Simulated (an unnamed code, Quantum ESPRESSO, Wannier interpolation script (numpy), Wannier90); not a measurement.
# SiOs: spin Hall conductivity from Wannier functions, part 2 of 2

How well does SiOs turn a charge current into a spin current?

unnamed code; PBE, plane waves, spinors with spin–orbit coupling; Wannier interpolation.

So far. Step 2 (SCF on spinors): The run, held to time reversal, converged; its Fermi energy lies at 20.80 eV on this program's zero. Step 3 (The Wannier set): The run wrote the overlaps, projections and energies for the next step.

## (4) Interpolation on dense meshes

Level of this step: Wannier interpolation of PBE plane-wave DFT on spinors with spin-orbit coupling, PAW potentials; rigid bands, intrinsic parts (Wannier interpolation script (numpy)).

The spin Berry curvature peaks sharply where spin–orbit coupling splits states near the Fermi energy, so the sum is repeated on finer meshes, and a temperature smooths the occupation step.

A script picks the subspace from the projections, lowers the spread by a short descent, and takes spin and orbital operators from the orthonormalised projections. Pairs of states closer than 0.02 eV are damped in the spin and orbital sums (the key broadening serves the optics alone). Meshes are rounded to multiples of the Wannier mesh, and the results are averaged over the point group, which imposes its zeros and equalities. The tops of the windows are set anew from the energies on the Wannier mesh. 

Input file berry.in:

```
seed = w
model = projections
fermi_energy = 20.79500
temperature = 100
threads = 2
electrons = 12
meshes = 35 35 35  70 70 70  105 105 105
reduce_mesh = true
outer_window = 6.53 65.84
frozen_window = 6.53 23.80
subspace_iterations = 15
spread_steps = 150
start = atomic
broadening = 0.05
bands_file = bands.tsv
path = 0 0 0  0 0.5 0  0.5 0.5 0  0 0 0  0.5 0.5 0.5  0 0.5 0
check_window = 1.5
```

Run with:

```sh
python berry.py berry.in
```

The log of the run:

```text
Wannier interpolation of Berry-phase quantities

 bands 76, functions 26, k-points 125 (5 5 5), neighbours 6
 states in the outer window: 60 to 66; frozen: 12 to 18
 subspace: Omega_I = 20.6715 A^2 after 15 iterations; least singular value of the projections 1.06e-01; spread descent 150 steps; share on the trial orbitals 0.9836
 total spread 27.0136 A^2
   n      centre (A)                     spread (A^2)
   1    1.2192    1.7915    1.2584     0.9361
   2    1.2390    1.0544    1.6317     0.8918
   3    1.3945    1.5008    1.9556     0.9021
   4    1.4817    1.4721    1.0011     0.9277
   5    1.9504    1.5249    1.3502     0.8940
   6    1.8984    1.4596    1.6015     0.9442
[...]
sums are averaged over 96 operations of the point group (48 with time reversal)
 Fermi level of the model for 12 electrons at 100 K: 20.8884 eV (+93 meV from the typed one)

 bands on the path within 1.5 eV of the Fermi level: miss against the run's own, r.m.s. 46.9 meV, largest 242 meV (458 levels)
 model ready after 18 s

 anomalous Hall conductivity at the Fermi level (S/cm)
   mesh            T = 0: yz          zx          xy    |  T: yz          zx          xy       seconds   points summed
   35   35   35          0.0         0.0         0.0  |         0.0         0.0         0.0      24.6     42875
   70   70   70          0.0         0.0         0.0  |         0.0         0.0         0.0       8.7     15000
  105  105  105          0.0         0.0         0.0  |         0.0         0.0         0.0      20.4     35750
 mesh 35 35 35: spin Hall z:xy x:yz y:zx    -280.7    -280.7    -280.7; orbital    2233.2    2233.2    2233.2; Nernst   0.000   0.000   0.000
 mesh 70 70 70: spin Hall z:xy x:yz y:zx    -279.3    -279.3    -279.3; orbital    2238.6    2238.6    2238.6; Nernst   0.000   0.000   0.000
 mesh 105 105 105: spin Hall z:xy x:yz y:zx    -280.7    -280.7    -280.7; orbital    2237.5    2237.5    2237.5; Nernst   0.000   0.000   0.000
 largest part removed by the averaging on the shifted mesh 35 35 35 (noise of model and mesh): ahc 3, shc 21, ohc 36

 at the Fermi level, T = 100 K: states below 12.000, density of states 0.261 /eV a cell
[...]
plasma energies xx yy zz (eV):    5.010    5.010    5.010
[...]
spin Hall conductivity ((hbar/e) S/cm); rows current, columns field
   x         0.0        0.0        0.0
             0.0        0.0     -280.7
             0.0      280.7        0.0
   y         0.0        0.0      280.7
             0.0        0.0        0.0
          -280.7        0.0        0.0
   z         0.0     -280.7        0.0
           280.7        0.0        0.0
             0.0        0.0        0.0
 orbital (atom-centred) Hall conductivity ((hbar/e) S/cm); rows current, columns field
   x         0.0        0.0        0.0
             0.0        0.0     2237.5
             0.0    -2237.5        0.0
   y         0.0        0.0    -2237.5
             0.0        0.0        0.0
          2237.5        0.0        0.0
   z         0.0     2237.5        0.0
         -2237.5        0.0        0.0
             0.0        0.0        0.0
[...]
done after 71 s
```

Run time: 72 s. Hardware: 2 threads of Arm Neoverse V2, shared host; peak memory 0.38 GiB; 2.2 min of CPU time.

Counting electrons on the dense mesh moves the Fermi energy by +93 meV from the typed one; the mesh and smearing of the self-consistent run and the miss of the model all enter. All sums of the script use the moved value.

The model follows the run's bands within 1.5 eV of the Fermi energy to 47 meV r.m.s. and 242 meV at worst, inside the 50 and 400 meV that were set as limits.

Wannier model against the run's bands. The electronic bands at the labelled points (eV, zero at the Fermi level of the self-consistent run; # counts the bands kept):

```
point     #7     #8     #9    #10   #11   #12   #13   #14
    Γ  -0.76  -0.76  -0.08  -0.08  1.65  1.65  2.44  2.44
    X  -3.36  -3.36  -0.07  -0.06  1.74  1.74  9.95  9.95
    M  -2.72  -2.72  -2.40  -2.40  1.47  1.47  4.32  4.35
    Γ  -0.76  -0.76  -0.08  -0.08  1.65  1.65  2.44  2.44
    R   1.05   1.06   1.83   1.83  1.84  1.84  3.36  3.36
    X  -3.36  -3.36  -0.07  -0.06  1.74  1.74  9.95  9.95
```

The same for DFT:

```
point     #7     #8     #9    #10   #11   #12   #13   #14
    Γ  -0.76  -0.76  -0.08  -0.08  1.65  1.65  2.44  2.44
    X  -3.35  -3.35  -0.06  -0.06  1.72  1.72  5.01  5.01
    M  -2.70  -2.70  -2.38  -2.38  1.44  1.44  3.77  3.77
    Γ  -0.76  -0.76  -0.08  -0.08  1.65  1.65  2.44  2.44
    R   0.87   0.87   1.59   1.59  1.59  1.59  2.83  2.83
    X  -3.35  -3.35  -0.06  -0.06  1.72  1.72  5.01  5.01
```

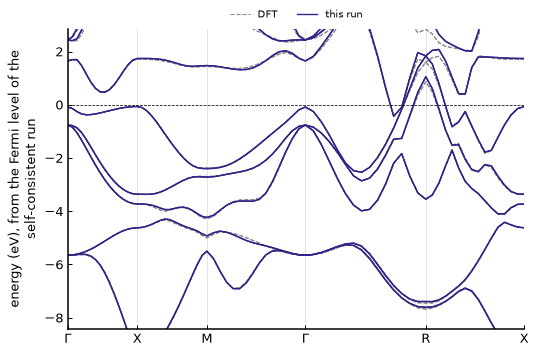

Electronic bands along the path; dashed: DFT.

On the meshes from coarse to fine the spin Hall component z:xy at 100 K reads -281, -279 and -281 (hbar/e) S/cm. The last step changes it by under 1 %, so at the Fermi energy the sum has settled for this model.

T = 100 K, mesh [105, 105, 105]. The spin Hall conductivity, z:xy = x:yz = y:zx by shift of the Fermi energy, zero at the neutral filling:

```
shift of the Fermi energy (eV)  spin Hall conductivity, z:xy = x:yz = y:zx ((hbar/e) S/cm)
                         -1.50                                                         231
                         -1.25                                                         110
                         -1.00                                                        47.8
                         -0.75                                                        44.9
                         -0.50                                                       -70.8
                         -0.25                                                        -326
                          0.00                                                        -281
                          0.25                                                       -48.3
                          0.50                                                       -61.3
                          0.75                                                       -80.9
                          1.00                                                       -78.4
                          1.25                                                       -62.9
                          1.50                                                        41.8
```

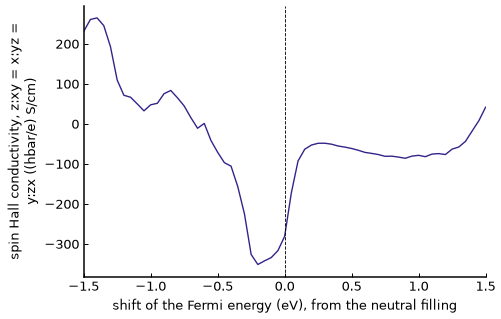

Spin Hall conductivity, z:xy = x:yz = y:zx against shift of the Fermi energy.

The orbital current is built from atom-centred L of all projected shells; its size, and at times its sign, hang on that choice and on the model.

T = 100 K, mesh [105, 105, 105]. Orbital Hall conductivity, z:xy = x:yz = y:zx against shift of the Fermi energy, zero at the neutral filling:

```
shift of the Fermi energy (eV)  orbital Hall conductivity, z:xy = x:yz = y:zx ((hbar/e) S/cm)
                         -1.50                                                           2480
                         -1.25                                                           2380
                         -1.00                                                           2370
                         -0.75                                                           2244
                         -0.50                                                           2169
                         -0.25                                                           2279
                          0.00                                                           2237
                          0.25                                                           2194
                          0.50                                                           2261
                          0.75                                                           2350
                          1.00                                                           2439
                          1.25                                                           2465
                          1.50                                                           2109
```

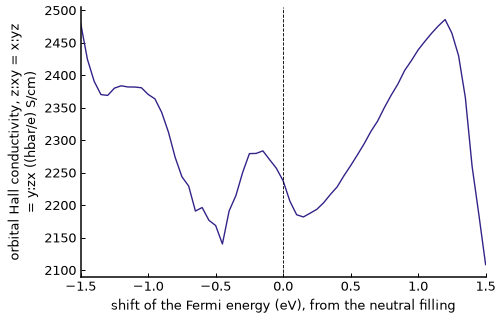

Orbital Hall conductivity, z:xy = x:yz = y:zx against shift of the Fermi energy.

Lorentzian half width 0.05 eV; sound only where both levels lie in the frozen window. Table of interband conductivity, Re xx = Re yy = Re zz by photon energy:

```
photon energy (eV)  interband conductivity, Re xx = Re yy = Re zz (S/cm)
             0.000                                                   831
             0.500                                                  4902
             1.000                                                  3182
             1.500                                                  1413
             2.000                                                  2017
             2.500                                                  4655
             3.000                                                  7840
             3.500                                                 10520
             4.000                                                  8192
             4.500                                                  6179
             5.000                                                  6280
             5.500                                                  6910
             6.000                                                  6823
```

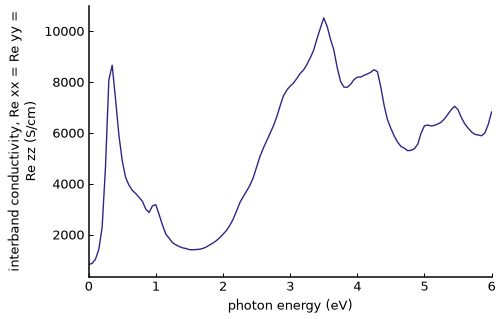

Interband conductivity, Re xx = Re yy = Re zz, plotted against photon energy.

## (5) A changed input

One choice of the model is changed to see whether the results hang on it: no averaging over the point group.

berry.in: that of step 4 with these lines changed.

```diff
@@ -6,4 +6,3 @@
 electrons = 12
-meshes = 35 35 35  70 70 70  105 105 105
-reduce_mesh = true
+meshes = 35 35 35
 outer_window = 6.53 65.84
@@ -14,2 +13,4 @@
 broadening = 0.05
+symmetrise = false
+reduce_mesh = false
 bands_file = bands.tsv
```

Run with:

```sh
python berry.py berry.in
```

The log of the run:

```text
Wannier interpolation of Berry-phase quantities

 bands 76, functions 26, k-points 125 (5 5 5), neighbours 6
 states in the outer window: 60 to 66; frozen: 12 to 18
 subspace: Omega_I = 20.6715 A^2 after 15 iterations; least singular value of the projections 1.06e-01; spread descent 150 steps; share on the trial orbitals 0.9836
 total spread 27.0136 A^2
   n      centre (A)                     spread (A^2)
   1    1.2192    1.7915    1.2584     0.9361
   2    1.2390    1.0544    1.6317     0.8918
   3    1.3945    1.5008    1.9556     0.9021
   4    1.4817    1.4721    1.0011     0.9277
   5    1.9504    1.5249    1.3502     0.8940
   6    1.8984    1.4596    1.6015     0.9442
[...]
sums are averaged over 1 operations of the point group (0 with time reversal)
 Fermi level of the model for 12 electrons at 100 K: 20.8898 eV (+95 meV from the typed one)

 bands on the path within 1.5 eV of the Fermi level: miss against the run's own, r.m.s. 46.9 meV, largest 242 meV (458 levels)
 model ready after 27 s

 anomalous Hall conductivity at the Fermi level (S/cm)
   mesh            T = 0: yz          zx          xy    |  T: yz          zx          xy       seconds   points summed
   35   35   35          0.9       -11.9        -3.0  |        -1.0         0.3        -2.9      24.5     42875
 mesh 35 35 35: spin Hall z:xy x:yz y:zx    -268.9    -286.9    -263.2; orbital    2222.1    2262.9    2209.4; Nernst  -0.027   0.014   0.057
 largest part removed by the averaging on the shifted mesh 35 35 35 (noise of model and mesh): ahc 0, shc 0, ohc 0

 at the Fermi level, T = 100 K: states below 12.000, density of states 0.272 /eV a cell
 anomalous Nernst conductivity yz zx xy (A/(m K)):    -0.027     0.014     0.057
 plasma energies xx yy zz (eV):    4.899    4.989    5.717
[...]
spin Hall conductivity ((hbar/e) S/cm); rows current, columns field
   x        -8.6       -6.7       -4.7
             1.9        1.9     -286.9
            -7.7      294.3       -8.4
   y        19.9       -4.5      286.2
           -10.9       15.3       14.5
          -263.2       16.8       -8.2
   z        -4.6     -268.9       -0.5
           269.4       -4.2       -1.9
            -7.7       -1.1        5.1
 orbital (atom-centred) Hall conductivity ((hbar/e) S/cm); rows current, columns field
   x        -3.9       -3.1       -9.9
             5.5        6.9     2262.9
             0.7    -2268.7       -3.6
   y         0.0       -0.2    -2228.0
            -4.1        7.9        0.7
          2209.4      -14.9      -10.0
   z        -0.3     2222.1        0.0
         -2205.9       -3.3        3.8
             7.3       -1.7        5.8
 Berry curvature dipole D_ab:   0.0042  -0.0062  -0.0074   0.0167  -0.0064  -0.0168  -0.0049   0.0136  -0.0028

[...]
done after 51 s
```

Wall time 52 s (2 threads); peak memory 0.38 GiB.

Numbers from this step:

```yaml
gauge_invariant_spread: 20.67 Å²
miss_along_the_path_near_the_fermi_energy_r_m_s: 0.04694 eV
miss_along_the_path_near_the_fermi_energy_largest: 0.2415 eV
total_spread: 27.01 Å²
```

On the same mesh the spin Hall value goes from -281 to -269 (hbar/e) S/cm, a change of 4.2 %, so on this mesh it hardly hangs on this choice.

## (6) A variant

One choice of the model is changed to see whether the results hang on it: another start of the spread descent.

berry.in: that of step 5 with these lines changed.

```diff
@@ -6,3 +6,4 @@
 electrons = 12
-meshes = 35 35 35
+meshes = 35 35 35  70 70 70
+reduce_mesh = true
 outer_window = 6.53 65.84
@@ -11,6 +12,4 @@
 spread_steps = 150
-start = atomic
 broadening = 0.05
-symmetrise = false
-reduce_mesh = false
+start = sp3
 bands_file = bands.tsv
```

Run with:

```sh
python berry.py berry.in
```

The log of the run:

```text
Wannier interpolation of Berry-phase quantities

 bands 76, functions 26, k-points 125 (5 5 5), neighbours 6
 states in the outer window: 60 to 66; frozen: 12 to 18
 subspace: Omega_I = 20.6715 A^2 after 15 iterations; least singular value of the projections 1.06e-01; spread descent 150 steps; share on the trial orbitals 0.9836
 total spread 26.6220 A^2
   n      centre (A)                     spread (A^2)
   1    1.7206    1.8181    1.6756     0.9216
   2    1.7206    1.8181    1.6756     0.9216
   3    1.2295    1.2265    1.8034     0.9195
   4    1.2295    1.2265    1.8034     0.9195
   5    1.7652    1.1731    1.2390     0.9219
   6    1.7652    1.1731    1.2390     0.9219
[...]
sums are averaged over 96 operations of the point group (48 with time reversal)
 Fermi level of the model for 12 electrons at 100 K: 20.8909 eV (+96 meV from the typed one)

 bands on the path within 1.5 eV of the Fermi level: miss against the run's own, r.m.s. 46.6 meV, largest 243 meV (456 levels)
 model ready after 13 s

 anomalous Hall conductivity at the Fermi level (S/cm)
   mesh            T = 0: yz          zx          xy    |  T: yz          zx          xy       seconds   points summed
   35   35   35          0.0         0.0         0.0  |         0.0         0.0         0.0      24.5     42875
   70   70   70          0.0         0.0         0.0  |         0.0         0.0         0.0       8.7     15000
 mesh 35 35 35: spin Hall z:xy x:yz y:zx    -286.1    -286.1    -286.1; orbital    2258.3    2258.3    2258.3; Nernst   0.000   0.000   0.000
 mesh 70 70 70: spin Hall z:xy x:yz y:zx    -300.4    -300.4    -300.4; orbital    2265.2    2265.2    2265.2; Nernst   0.000   0.000   0.000
 largest part removed by the averaging on the shifted mesh 35 35 35 (noise of model and mesh): ahc 1, shc 23, ohc 25

 at the Fermi level, T = 100 K: states below 12.000, density of states 0.249 /eV a cell
[...]
plasma energies xx yy zz (eV):    4.981    4.981    4.981
[...]
spin Hall conductivity ((hbar/e) S/cm); rows current, columns field
   x         0.0        0.0        0.0
             0.0        0.0     -300.4
             0.0      300.4        0.0
   y         0.0        0.0      300.4
             0.0        0.0        0.0
          -300.4        0.0        0.0
   z         0.0     -300.4        0.0
           300.4        0.0        0.0
             0.0        0.0        0.0
 orbital (atom-centred) Hall conductivity ((hbar/e) S/cm); rows current, columns field
   x         0.0        0.0        0.0
             0.0        0.0     2265.2
             0.0    -2265.2        0.0
   y         0.0        0.0    -2265.2
             0.0        0.0        0.0
          2265.2        0.0        0.0
   z         0.0     2265.2        0.0
         -2265.2        0.0        0.0
             0.0        0.0        0.0
[...]
done after 47 s
```

Wall time 47 s (2 threads); peak memory 0.38 GiB.

This step gave:

```
gauge-invariant spread                             : 20.67 Å²
miss along the path near the Fermi energy, r.m.s.  : 0.04662 eV
miss along the path near the Fermi energy, largest : 0.2434 eV
total spread                                       : 26.62 Å²
```

On the same mesh the spin Hall value goes from -279 to -300 (hbar/e) S/cm, a change of 7.4 %.

## (7) A check by hand

The volume an atom is 12.68 Å³, and its cube root, d = 2.33 Å, serves as a length scale. One conductance quantum over that length gives (e²/h)/d = 3.874×10⁻⁵ S / 2.33×10⁻⁸ cm = 1663 S/cm. The computed -281 (ħ/e) × S/cm is -0.17 of that. For a sample with a resistivity of 50 μΩ cm (σ = 2×10⁴ S/cm, a value assumed for the example) the spin Hall angle, θ = (2e/ħ) σ_s/σ, would be 2 × -281/20000 = -2.8 %; authors who leave out the factor 2 quote half of that.

## (8) Results

```json
{
 "spin Hall conductivity z:xy (spin:current,field) at 100 K": "-281 (hbar/e) S/cm",
 "orbital Hall conductivity z:xy at 100 K, atom-centred L of all projected shells": "2238 (hbar/e) S/cm",
 "Wannier functions": "26, miss along the path 47 meV r.m.s. near the Fermi energy"
}
```

The spin Hall conductivity z:xy is -281 (hbar/e) S/cm. Within ±1.0 eV this spin Hall component is largest in size, about -351, with the Fermi energy shifted by -0.20 eV, and it changes sign in that range; away from zero shift the mesh wasn't checked. Only the intrinsic part is computed; wherever there are carriers, scattering adds side-jump and skew parts of either sign. The cell comes from a database of computed structures and need not be a phase that has been made.

[Logs and program files are shortened in this print: banners, set-up blocks, solver, clock and traceback lines can be left out without a mark of their own.]

[Logs are printed without paths, hosts, clocks, repeated set-up lines and the standing remarks that a program may print on its own settings, such as how far it seeks lower states.]

[Hosts, paths, dates, database ids (printed as entryN), source tags and the programs' standing remarks are cut or masked in the printed files.]

[Where a cell is said to come from a database of computed structures, the database is the Materials Project.]

[Lattice constants of own cells that a recipe calls measured were typed without a cited source.]

[This study's Quantum ESPRESSO runs used version 7.5.]
